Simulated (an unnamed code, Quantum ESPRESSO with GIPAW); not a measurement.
# 13C and 1H NMR of C2H3N, calculated, part 2 of 2

Aim: the magnetic shielding tensor of every site in C2H3N and the field gradients at its nuclei.

Quantum ESPRESSO with GIPAW; PBEsol.

So far. Step 3 (Magnetic response): In this run the largest span is that of N (site symmetry 1), with principal values -189.2, -186.2 and 289.1 ppm. On N the most shielded direction lies along its short bond to C: a field along the bond can't mix the bonding orbital with those across it, so the paramagnetic term is smallest there.

### 4. Quadrupolar couplings

Level of this step: DFT, PBEsol, plane-wave PAW, default files, scalar-relativistic, field gradients (unnamed code).

2H and 14N have a quadrupole moment, which couples to the field gradient and broadens the lines. The gradient is a property of the ground-state density and needs no response; it is taken from a second code that counts the whole PAW charge. C_Q = eQV_zz/h, with Q = 0.00285783 barn for 2H, 0.02044 barn for 14N.

This step: DFT, PBEsol, plane-wave PAW, default files (PAW set soft_2), scalar-relativistic, field gradients (unnamed code), on the same atoms.

File input.yaml:

```yaml
crystal:
  lattice:
    - [4.102, 0.0, 0.0]
    - [0.0, 8.244, 0.0]
    - [-1.397672807, 0.0, 7.8464903444]
  atoms:
    - { symbol: "N", position: [0.4921556616, 0.2381715774, 0.9522174116] }
    - { symbol: "N", position: [0.5078443384, 0.7381715774, 0.5477825884] }
    - { symbol: "N", position: [0.5078443384, 0.7618284226, 0.0477825884] }
    - { symbol: "N", position: [0.4921556616, 0.2618284226, 0.4522174116] }
    - { symbol: C, position: [0.313610955, 0.1536593194, 0.8613915808] }
    - { symbol: C, position: [0.686389045, 0.6536593194, 0.6386084192] }
    - { symbol: C, position: [0.686389045, 0.8463406806, 0.1386084192] }
    - { symbol: C, position: [0.313610955, 0.3463406806, 0.3613915808] }
    - { symbol: C, position: [0.0939937384, 0.0485615401, 0.7494727223] }
    - { symbol: C, position: [0.9060062616, 0.5485615401, 0.7505272777] }
    - { symbol: C, position: [0.9060062616, 0.9514384599, 0.2505272777] }
    - { symbol: C, position: [0.0939937384, 0.4514384599, 0.2494727223] }
    - { symbol: H, position: [0.965878892, 0.9664189199, 0.8255315011] }
    - { symbol: H, position: [0.034121108, 0.4664189199, 0.6744684989] }
    - { symbol: H, position: [0.034121108, 0.0335810801, 0.1744684989] }
    - { symbol: H, position: [0.965878892, 0.5335810801, 0.3255315011] }
    - { symbol: H, position: [0.236043523, 0.974238173, 0.6723915669] }
    - { symbol: H, position: [0.763956477, 0.474238173, 0.8276084331] }
    - { symbol: H, position: [0.763956477, 0.025761827, 0.3276084331] }
    - { symbol: H, position: [0.236043523, 0.525761827, 0.1723915669] }
    - { symbol: H, position: [0.9079180919, 0.1205280562, 0.6635713631] }
    - { symbol: H, position: [0.0920819081, 0.6205280562, 0.8364286369] }
    - { symbol: H, position: [0.0920819081, 0.8794719438, 0.3364286369] }
    - { symbol: H, position: [0.9079180919, 0.3794719438, 0.1635713631] }
kpoints:
  mp_grid: { grid: [4, 2, 3] }
scf:
  occupations: { method: fixed }
hamiltonian:
  xc: pbesol
  pseudopotentials: { kind: paw, frozen_core: stored }
output:
  forces: false
  stress: false
  efg: { quadrupole_moments_barn: { "N": 0.02044, H: 0.00285783 } }
  write_density: true
  write_potential: true
  elf: true
  volumetric_format: npy
```

Command:

```sh
$ dft run input.yaml --threads 4 --pin off --max-ram 16384MiB --backend cpu --events-out ev --progress --plain --runs-dir out
```

What it wrote:

```text
[... set-up, SCF cycles and energies left out ...]
--- PAW observables at the nuclei: V_zz in 10²¹ V/m², potentials from the cell's mean, atoms counted from 1 ---
  atom   1  N  V_zz =    -7.222852   η = 0.0166   by run symmetry: allowed   C_q = -3.5698 MHz
  atom   2  N  V_zz =    -7.222852   η = 0.0166   by run symmetry: allowed   C_q = -3.5698 MHz
  atom   3  N  V_zz =    -7.222852   η = 0.0166   by run symmetry: allowed   C_q = -3.5698 MHz
  atom   4  N  V_zz =    -7.222852   η = 0.0166   by run symmetry: allowed   C_q = -3.5698 MHz
  atom   5  C  V_zz =    -3.546452   η = 0.0144   by run symmetry: allowed
  atom   6  C  V_zz =    -3.546452   η = 0.0144   by run symmetry: allowed
  atom   7  C  V_zz =    -3.546452   η = 0.0144   by run symmetry: allowed
  atom   8  C  V_zz =    -3.546452   η = 0.0144   by run symmetry: allowed
  atom   9  C  V_zz =    +2.030723   η = 0.1688   by run symmetry: allowed
  atom  10  C  V_zz =    +2.030723   η = 0.1688   by run symmetry: allowed
  atom  11  C  V_zz =    +2.030723   η = 0.1688   by run symmetry: allowed
  atom  12  C  V_zz =    +2.030723   η = 0.1688   by run symmetry: allowed
  atom  13  H  V_zz =    +2.690173   η = 0.0426   by run symmetry: allowed   C_q = +0.1859 MHz
  atom  14  H  V_zz =    +2.690173   η = 0.0426   by run symmetry: allowed   C_q = +0.1859 MHz
  atom  15  H  V_zz =    +2.690173   η = 0.0426   by run symmetry: allowed   C_q = +0.1859 MHz
  atom  16  H  V_zz =    +2.690173   η = 0.0426   by run symmetry: allowed   C_q = +0.1859 MHz
  atom  17  H  V_zz =    +2.582379   η = 0.0439   by run symmetry: allowed   C_q = +0.1784 MHz
  atom  18  H  V_zz =    +2.582379   η = 0.0439   by run symmetry: allowed   C_q = +0.1784 MHz
  atom  19  H  V_zz =    +2.582379   η = 0.0439   by run symmetry: allowed   C_q = +0.1784 MHz
  atom  20  H  V_zz =    +2.582379   η = 0.0439   by run symmetry: allowed   C_q = +0.1784 MHz
  atom  21  H  V_zz =    +2.518202   η = 0.0418   by run symmetry: allowed   C_q = +0.1740 MHz
  atom  22  H  V_zz =    +2.518202   η = 0.0418   by run symmetry: allowed   C_q = +0.1740 MHz
  atom  23  H  V_zz =    +2.518202   η = 0.0418   by run symmetry: allowed   C_q = +0.1740 MHz
  atom  24  H  V_zz =    +2.518202   η = 0.0418   by run symmetry: allowed   C_q = +0.1740 MHz
--- Band table (eV; the first three rows and the last of 14) ---
  k-point 0: bands = ["-17.6193", "-17.5410", "-17.5303", "-17.5062", "-13.9192", "-13.8830", "-13.8553", "-13.8095", "-7.5311", "-7.3318", "-7.2464", "-7.1796", "-6.4900", "-6.1182", "-6.0438", "-5.6505", "-5.6251", "-5.5787", "-5.5212", "-5.4444", "-4.0237", "-3.9380", "-3.7537", "-3.7429", "-3.2142", "-3.1604", "-3.1511", "-3.1306", "-2.9621", "-2.8544", "-2.8511", "-2.8506", "3.9951", "4.0285", "4.1943", "4.3922", "4.4918", "4.5235", "4.7195", "4.7828", "5.1040", "6.1503", "6.5328", "7.0137", "7.4605", "7.4995", "7.6414", "8.0444", "8.6697", "8.9687", "9.3589", "9.3633", "9.3819", "9.6108", "9.9499", "10.0588"]
  k-point 1: bands = ["-17.6013", "-17.5629", "-17.5229", "-17.5101", "-13.9025", "-13.8699", "-13.8657", "-13.8297", "-7.4695", "-7.3519", "-7.2468", "-7.2417", "-6.3819", "-6.2690", "-5.8360", "-5.7362", "-5.6499", "-5.5930", "-5.5067", "-5.4781", "-3.9521", "-3.9010", "-3.8805", "-3.7353", "-3.2228", "-3.1899", "-3.1138", "-3.1087", "-2.9842", "-2.9282", "-2.8299", "-2.8155", "4.0477", "4.0492", "4.3852", "4.4458", "4.5002", "4.6449", "4.6966", "4.9546", "4.9696", "5.5223", "6.4368", "6.6953", "7.5289", "7.5483", "8.0992", "8.5173", "8.6792", "8.7829", "8.9890", "9.0385", "9.6662", "9.7092", "9.9886", "10.1029"]
  k-point 2: bands = ["-17.5877", "-17.5877", "-17.5109", "-17.5109", "-13.9034", "-13.9034", "-13.8303", "-13.8303", "-7.4438", "-7.4438", "-7.1995", "-7.1995", "-6.3217", "-6.3217", "-5.8280", "-5.8280", "-5.5899", "-5.5899", "-5.5150", "-5.5150", "-3.9789", "-3.9789", "-3.7678", "-3.7678", "-3.1960", "-3.1960", "-3.0413", "-3.0413", "-2.9744", "-2.9744", "-2.8424", "-2.8424", "4.1415", "4.1415", "4.1844", "4.1844", "4.6065", "4.6065", "4.8953", "4.8953", "5.1326", "5.1326", "6.8110", "6.8110", "7.6219", "7.6219", "8.1609", "8.1609", "8.7500", "8.7500", "8.9004", "8.9004", "9.4747", "9.4747", "10.2000", "10.2000"]
  k-point 13: bands = ["-17.5247", "-17.5247", "-17.4789", "-17.4789", "-13.8501", "-13.8501", "-13.7970", "-13.7970", "-7.4652", "-7.4652", "-7.2749", "-7.2749", "-6.3790", "-6.3790", "-6.1548", "-6.1548", "-5.8557", "-5.8557", "-5.7438", "-5.7438", "-3.9483", "-3.9483", "-3.8929", "-3.8929", "-3.2752", "-3.2752", "-3.1024", "-3.1024", "-2.9402", "-2.9402", "-2.7709", "-2.7709", "4.3679", "4.3679", "4.4674", "4.4674", "4.8219", "4.8219", "5.1789", "5.1789", "6.4253", "6.4253", "6.9964", "6.9964", "7.3898", "7.3898", "8.1552", "8.1552", "8.1941", "8.1941", "8.7501", "8.7501", "9.2738", "9.2738", "9.7567", "9.7567"]

[the lines on potentials at the nuclei are left out]
```

The job ended after 5.3 s (4 threads of Arm Neoverse V1, shared host; peak memory 0.74 GiB; 15 s of CPU time).

### 5. Sites, surroundings and shifts

A shielding is counted from the bare nucleus and a shift from a reference compound, with the opposite sign. A fitted line does better than one reference, as its slope takes up part of the functional's error. For ¹H and ⁷Li, with little paramagnetic shielding, slope and scatter come mostly from geometry, vibration and the shape term.

Reference lines, from the same functional and files: 13C: δ = (162.2 − σ), zero at TMS, fitted to 6 measured values, from C, KHCO3, Li2CO3, MgCO3, Na2CO3 and SiC, with a scatter of 0.77 ppm r.m.s., on σ without the shape term; 1H: δ = (29.71 − σ) / 1.204, zero at TMS, fitted to 11 measured values, from Ca(BH4)2, Ca(OH)2, CsH2PO4, LiBH4, LiH, MgH2, NaH, NaOH and NH4H2PO4, with a scatter of 0.61 ppm r.m.s., with σ taken with the shape term of a sphere (6.2 ppm here). Kinds of site that fitted badly were split off after the misses were seen, so the scatter is that of the points kept.

Covalently bonded atoms count as neighbours within 1.18 times the sum of their radii. Otherwise a cation's neighbours lie within 1.2 times its shortest bond (1.3 for large cations, each anion's radius taken off where they differ), and an anion's are the cations that count it.

```tsv
site	atom no.	atoms in cell	surroundings	bonds (Å)	δ_iso (ppm)	C_Q (MHz)	η_Q
N	1	4	bound to C	1.166	-	-3.57	0.02
C(1)	5	4	CNC	1.17 to 1.44	125.1	-	-
C(2)	9	4	CCH3	1.10 to 1.44	-4.9	-	-
H(1)	13	4	bound to C	1.102	1.07	0.186	0.04
H(2)	17	4	bound to C	1.104	1.54	0.178	0.04
H(3)	21	4	bound to C	1.105	1.67	0.174	0.04
```

By surroundings the C shifts are 4-coordinate: -4.9; 2-coordinate: 125.1 ppm. The 3 H sites spread over 0.73 ppm in shielding, from H(3) (least shielded) to H(1).

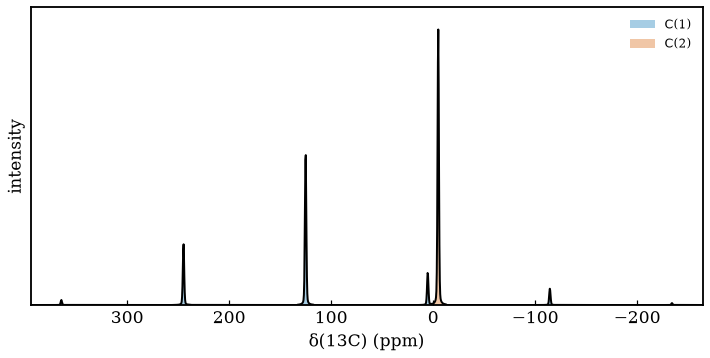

Simulated spectrum: 13C MAS at 15 kHz, 11.7 T (125.3 MHz), lines broadened by 1.5 ppm; rigid lattice, with dipolar and J couplings left out. Lines over 1.5 % of the strongest (ppm: area): 364.6: 0.02, 244.8: 0.22, 125.1: 0.57, 5.4: 0.12, -4.9: 1.00, -114.3: 0.06. Spinning sidebands lie 119.7 ppm apart.

At this broadening the 2 isotropic lines are resolved.

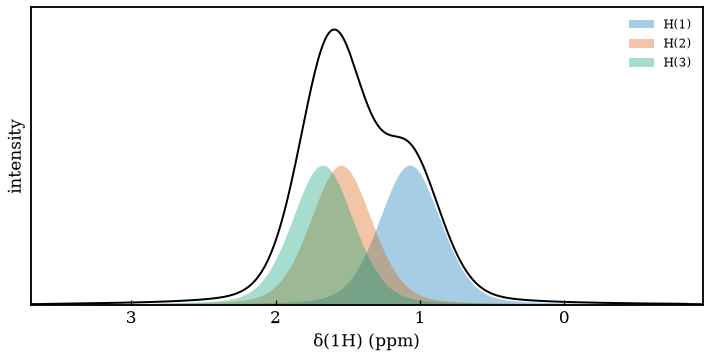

Simulated spectrum: 1H MAS at 25 kHz, 16.4 T (698.3 MHz), lines broadened by 0.5 ppm; rigid lattice, with dipolar and J couplings left out. Lines over 1.5 % of the strongest (ppm: area): 1.61: 1.00, 1.07: 0.50.

At this broadening the 3 sites give 1 resolved isotropic line.

### 6. A run with a fault

For contrast, the same job on a spoilt input.

File nmr.in:

```
&inputgipaw
  job = 'nmr'
  prefix = 'x'
  tmp_dir = './tmp/'
  restart_mode = 'from_scratch'
  verbosity = 'low'
  q_gipaw = 0.5
  spline_ps = .true.
  conv_threshold = 1.0d-11
  use_nmr_macroscopic_shape = .false.
  pawproj(1) = .true.
  pawproj(2) = .true.
  pawproj(3) = .true.
/
```

Command:

```sh
$ mpirun -np 4 gipaw.x -in nmr.in > nmr.out
```

What it wrote:

```text
[banner, memory and clock lines left out]
[a note of our patched build left out]

     Parallelizing q-star over 1 images

     IMPORTANT: XC functional enforced from input :
     Exchange-correlation= PBESOL
                           (   1   4  10   8   0   0   0)
     Any further DFT definition will be discarded
     Please, verify this is what you really want

     In N.pbesol-n-kjpaw_psl.1.0.0-gipaw.UPF the largest augmentation function (projectors 1 and 4, L = 1) is 9.4 times
     as large as its charge; the limit is 4.5
     Functions over the limit replaced by smooth ones with the moment of the charge, as in the saved run: 2

     Check: negative core charge=   -0.000008
[...]
projs nearly linearly dependent: l=0  n1,n2= 1, 2  s=  0.99970544
[...]
alpha_pv=     29.8403 eV

     spline_ps is .false., expect some extrapolation errors

     q-space interpolation up to    66.00 Rydberg

     GIPAW job: nmr
     NMR macroscopic correction: no
[...]
Computing the magnetic susceptibility     isolve=0    ethr=  0.1000E-10
[...]
Atom 15  H   pos: ( -0.025325  0.067490  0.333731)  Total sigma:          20.14
[...]
Atom 16  H   pos: (  0.854961  1.072365  0.622691)  Total sigma:          20.14
[...]
Atom 17  H   pos: (  0.006940  1.957976  1.286181)  Total sigma:          19.71
[...]
H      17    anisotropy:      8.72    eta:    0.3156
[...]
Atom 18  H   pos: (  0.481966  0.953101  1.583087)  Total sigma:          19.71
[...]
Atom 19  H   pos: (  0.652331  0.051775  0.626664)  Total sigma:          19.71
[...]
Atom 20  H   pos: (  0.177305  1.056651  0.329758)  Total sigma:          19.71
[...]
Atom 21  H   pos: (  0.681820  0.242231  1.269309)  Total sigma:          19.42
[...]
H      21    anisotropy:      8.14    eta:    0.1183
[...]
Atom 22  H   pos: ( -0.192914  1.247107  1.599958)  Total sigma:          19.42
[...]
Atom 23  H   pos: ( -0.022549  1.767520  0.643536)  Total sigma:          19.42
[...]
Atom 24  H   pos: (  0.852184  0.762644  0.312887)  Total sigma:          19.42
[...]
```

Hardware: 4 MPI ranks.

The run ends without an error, but the fault (a field wave vector far too long) moves σ_iso of C(2) by -16.7 ppm (both without the shape term); the f-sum rule is missed by 0.098 electrons. Its numbers are not to be used. The field is then no longer uniform over the cell, and the limit q → 0 is not reached.

### 7. Outcome

| Quantity | Value |
| --- | --- |
| 13C shift | 125.1, -4.9 ppm |
| 1H shift | 1.67, 1.54, 1.07 ppm |
| 2H size of C_Q | 0.174, 0.178, 0.186 MHz |
| 15N shielding without shape term | -28.7 ppm |
| 14N size of C_Q | 3.57 MHz |

**Reading.** 13C has 2 sites, in the ratio 1:1: C(1) (CNC) at a shift of 125.1 and C(2) (CCH3) at a shift of -4.9 ppm. 1H has 3 sites, in the ratio 1:1:1: H(3) (bound to C) at a shift of 1.67, H(2) (bound to C) at a shift of 1.54 and H(1) (bound to C) at a shift of 1.07 ppm. The closest two lie 0.13 ppm apart, less than the scatter of the reference line; errors within one crystal cancel in part, but their order is not certain. No sound run at another cutoff or mesh is at hand, so convergence rests on the f-sum rule and on experience with these files. Hydrogen's values are less sure: spans of ¹H carry errors of some ppm on PAW files, the bulk susceptibility matters on its narrow scale, and it is treated as a fixed classical nucleus at 0 K. Groups such as CCH3 often reorient fast at room temperature, which averages anisotropies and couplings that this rigid-lattice calculation keeps whole. This build of gipaw.x prints that it is not audited and that its numbers are no references by themselves. It also reports spline_ps as false although the input sets it; why was not traced. The field gradients use PAW files made for PBE.

[Banner, clock, file and message-heading lines were taken out of the pw.x and gipaw.x logs.]

[Logs are printed without paths, hosts, clocks, repeated set-up lines and the standing remarks that a program may print on its own settings, such as how far it seeks lower states.]

[Hosts, paths, dates, database ids (printed as entryN), source tags and the programs' standing remarks are cut or masked in the printed files.]

[Where no reference line passes its bar on scatter, no shift is given, so a measured shift of this compound may stand uncompared.]

[This study's Quantum ESPRESSO runs used a patched development version (8.0dev).]
